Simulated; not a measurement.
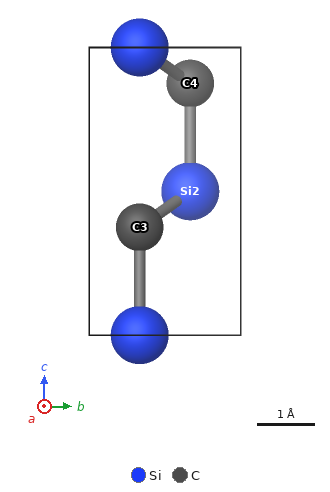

Figure 1. The input geometry (ball-and-stick view of the cell of the calculation, along the a axis; atoms are numbered from 1 in the order of the input). Near neighbours in the crystal (not all of them lie inside the picture): Si has 4 C at 1.88 to 1.89 Å; C has 4 Si at 1.88 to 1.89 Å.

# Single-point calculation of SiC

The run: single-point calculation of SiC (4 atoms in the cell). Method and program: DFT PBE, scalar-relativistic, plane waves, PAW, no spin polarisation.

The structure derives from an entry of the Crystallography Open Database. Figures and captions count atoms from 1; the log counts them from 0 in places.

**Log**
```
Engine: dft, x86_64-unknown-linux-gnu
Pseudopotentials: kind: paw
Pseudopotential: Si, paw, valence charge 4, recommended cutoff 420 eV (normal), Si.paw
Pseudopotential: C, paw, valence charge 4, recommended cutoff 420 eV (normal), C.paw
Functional definition: PBE
  parameter kappa = 0.804
  parameter beta = 0.06672455060314922
  exchange = pbe_x(kappa = kappa, mu = beta*pi^2/3)
  correlation = pbe_c(beta = beta)
Crystal: 4 atoms, lattice volume = 41.364 Å³
Basis set: ecut = 420 eV, 785 PW (Γ), exchange–correlation on 48×48×72 points (8 copies of the dense FFT grid, shifted against one another)
Bands: 12, of which v1, the nominal top of the filled ones, is band 8 counted from 1 (7 counted from 0)
Symmetry: 12 space group operations
Space group: P63mc (ITA 186), of the structure as read, at distance tolerance 3.5e-5 Å
k-points: 21 of 144 (time reversal used)
Non-local potential: Si, projectors of the file, l = 0: 2, l = 1: 2, l = 2: 2
Non-local potential: C, projectors of the file, l = 0: 2, l = 1: 2, l = 2: 1
PAW form: soft (Blöchl's): semilocal exchange-correlation on the pseudo side does not see the compensation charge
PAW one-centre angular grid: Si, 110 points (default); XC on 64 Gauss nodes
PAW one-centre angular grid: C, 110 points (default); XC on 64 Gauss nodes
Initial density: superposition of atomic densities (neutral atoms: chi_scale 0, normalization atom), corrected by the library's trained network
Initial wavefunctions: pseudopotential atomic-orbital guess
Functional: x = pbe(κ = 0.804, μ = 0.2195149727645171), c = pbe(β = 0.06672455060314922)
SCF iter   1: F=—  HF=-1774.291406 eV  |F-HF|=—  |Δ(HF+E_count)|=         —  Δρ=2.38e-3  dr2=2.33e-3  ethr=1.77e-3  ⟨swp⟩=5.0  Hψ=1633  notcnv=0
preconditioner: auto → none  [insulator: Δε(μ)=2.224 eV  Ē_g=11.920 eV  σ=0.100 eV  W_gap=1.00  n_scr=2 (ndim 8)  ℏωp=23.1 eV  f_vac=0.000  D(μ)=0.00/eV (n_scr^D=0)  ε∞_Penn≈4.8]
SCF iter   2: F=—  HF=-1774.291440 eV  |F-HF|=—  |Δ(HF+E_count)|=   3.38e-5  Δρ=8.72e-4  dr2=1.75e-4  ethr=1.46e-5  ⟨swp⟩=2.1  Hψ=582  notcnv=0
SCF iter   3: F=—  HF=-1774.291475 eV  |F-HF|=—  |Δ(HF+E_count)|=   3.57e-5  Δρ=3.91e-4  dr2=2.34e-5  ethr=1.10e-6  ⟨swp⟩=2.1  Hψ=394  notcnv=0
SCF iter   4: F=—  HF=-1774.291535 eV  |F-HF|=—  |Δ(HF+E_count)|=   5.95e-5  Δρ=7.54e-5  dr2=9.75e-7  ethr=1.46e-7  ⟨swp⟩=2.4  Hψ=400  notcnv=0
iter 5 did not close the SCF: its close was put off for the readings that it lacked (scf_convergence_deferred on its scf_iter line)
SCF iter   5: F=-1774.291537 eV  HF=-1774.291537 eV  |F-HF|=1.83e-8  |Δ(HF+E_count)|=   1.82e-6  Δρ=6.79e-6  dr2=7.28e-9  ethr=6.10e-9  ⟨swp⟩=2.2  Hψ=413  notcnv=0
SCF iter   6: F=-1774.291537 eV  HF=-1774.291537 eV  |F-HF|=2.54e-10  |Δ(HF+E_count)|=   2.00e-8  Δρ=8.20e-7  dr2=1.34e-10  ethr=4.55e-11  ⟨swp⟩=1.9  Hψ=830  notcnv=0
SCF 1 converged in 6 iterations: F = -1774.291537 eV  dr2 = 1.34e-10
  greatest PAW one-centre occupation: 0.645 electrons in one spin orbital (limit 2), on the C atom at site 3 (counted from 0), in its partial waves of l = 0
SCF converged after 6 iterations
Free energy (F): -1774.291537 eV
Harris-Foulkes:  -1774.291537 eV  (|F-HF|=2.54e-10)
Internal energy: -1774.291537 eV  (E = F + TS)
E sigma→0 (E₀):  -1774.291537 eV
Fermi energy:    10.770632 eV
--- Per-component energies (eV) ---
  E_band       = 57.601278
  E_kinetic    = 271.706029
  E_local      = -210.581005  (includes V_loc(G=0)·N_el)
  E_nonlocal   = 103.647456
  E_hartree    = 65.063401
  E_xc         = -211.100987
  E_vxc        = -218.866157  (∫ρ·V_xc dr)
  E_paw        = -1224.178004  (= ΣΔE_a)
  E_vpaw       = -18.431820  (= ΣTr[D̂ρ^β])
  E_aug_tail   = 0.000027  (compensation charges beyond the density's cutoff)
  E_ewald      = -568.848453
  E_smearing   = -0.000000  (= −TS)
  E_closure    = 0.000000  (closes the sum)
  Σ components = -1774.291537   (vs F -1774.291537, Δ=0.00e0)
--- Forces (eV/Å), atoms counted from 1 ---
  atom   1  Si    -0.00000000     0.00000000    -0.08135041
  atom   2  Si     0.00000000    -0.00000000    -0.08135041
  atom   3  C     -0.00000000     0.00000000     0.08134832
  atom   4  C     -0.00000000    -0.00000000     0.08134832
  max |Σ_I F_I| component: 4.19e-6 eV/Å
--- Stress (GPa, compression-positive) ---
        3.334104       0.000000       0.000000
        0.000000       3.334104       0.000000
        0.000000       0.000000       3.588858
  P = ⅓ Tr σ = 3.4190 GPa (34.190 kbar)
--- Band table (eV; the first three rows and the last of 21) ---
  k-point 0: bands = ["-5.9345", "-2.3607", "0.9221", "8.3271", "8.3271", "9.5021", "9.6473", "9.6473", "14.4346", "15.8314", "16.3023", "16.3023"]
  k-point 1: bands = ["-5.6298", "-3.3821", "2.4351", "8.0059", "8.4952", "8.4952", "9.4248", "9.4248", "14.7169", "16.4233", "16.4233", "16.6479"]
  k-point 2: bands = ["-4.7385", "-4.7385", "5.1835", "5.1835", "8.9328", "8.9328", "8.9328", "8.9328", "15.5272", "15.5272", "16.9863", "16.9863"]
  k-point 20: bands = ["-1.1419", "-1.1419", "1.8878", "1.8878", "4.0039", "4.0039", "7.8891", "7.8891", "14.7130", "14.7130", "15.6448", "15.6448"]
```

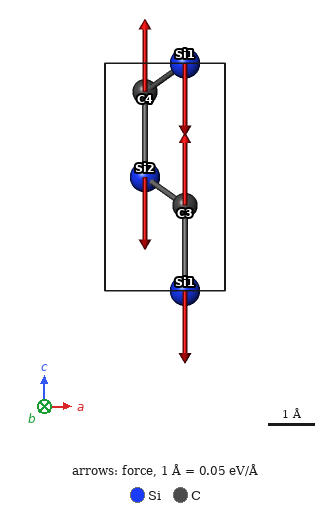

Figure 2. Forces on the atoms as red arrows (ball-and-stick view of the cell of the calculation, along the b axis; atoms are numbered from 1 in the order of the input). The largest act on Si1, Si2 (0.08 eV/Å); C3, C4 (0.08 eV/Å). The geometry is not a stationary point of this energy.

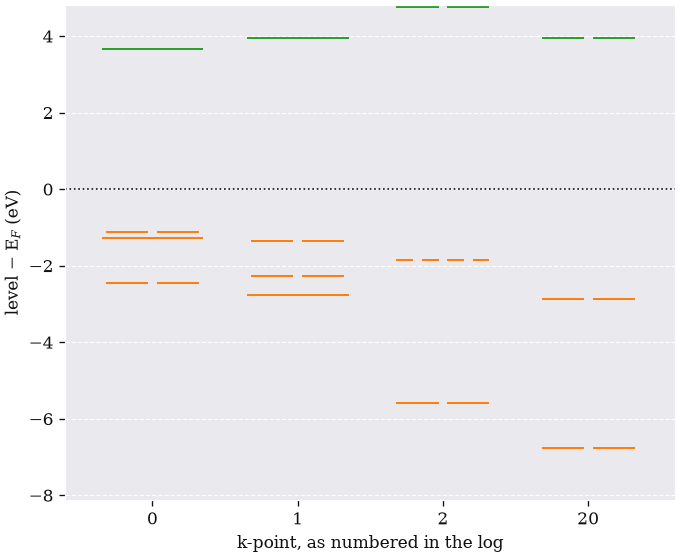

Figure 3. Kohn–Sham levels near the Fermi level (dotted) at the few k-points that the log prints; levels within 0.02 eV of each other stand side by side. Among these points the highest filled and lowest empty levels are 4.79 eV apart; the gap on the full mesh, 2.25 eV, has an edge at a point that isn't printed.

This output came from the following input.

**Input**
```yaml
crystal:
  lattice:
    - [3.076, 0.0, 0.0]
    - [-1.538, 2.663894142, 0.0]
    - [0.0, 0.0, 5.048]
  atoms:
    - { symbol: Si, position: [0.6666666667, 0.3333333333, 0.0] }
    - { symbol: Si, position: [0.3333333333, 0.6666666667, 0.5] }
    - { symbol: C, position: [0.6666666667, 0.3333333333, 0.375] }
    - { symbol: C, position: [0.3333333333, 0.6666666667, 0.875] }
basis:
  ecutwfc: 420
kpoints:
  mp_grid: { grid: [6, 6, 4] }
hamiltonian:
  xc: pbe
scf:
  occupations: { method: gaussian, width: 0.1 }
output:
  forces: true
  stress: true
  eigenvalues: true
```

Run as:
```bash
dft run input.yaml --threads 1 --pin off --max-ram 2560MiB --backend cpu --events-out ev --progress --plain --runs-dir out
```

**Summary**

| quantity | value |
| --- | --- |
| outcome | converged |
| space group (tolerance 0.01 Å) | P6₃mc (186) |
| electrons treated | 16 |
| free energy | −1774.2915 eV |
| Fermi energy | 10.771 eV |
| gap on the k-point mesh | 2.25 eV |
| pressure | 3.42 GPa |
| largest force (length of the vector) | 0.081 eV/Å |
| hardware | 1 thread of AMD EPYC (Zen 3), 189 GiB of memory available, shared host |
| wall time | 2.5 s |
| peak memory | 0.31 GiB |
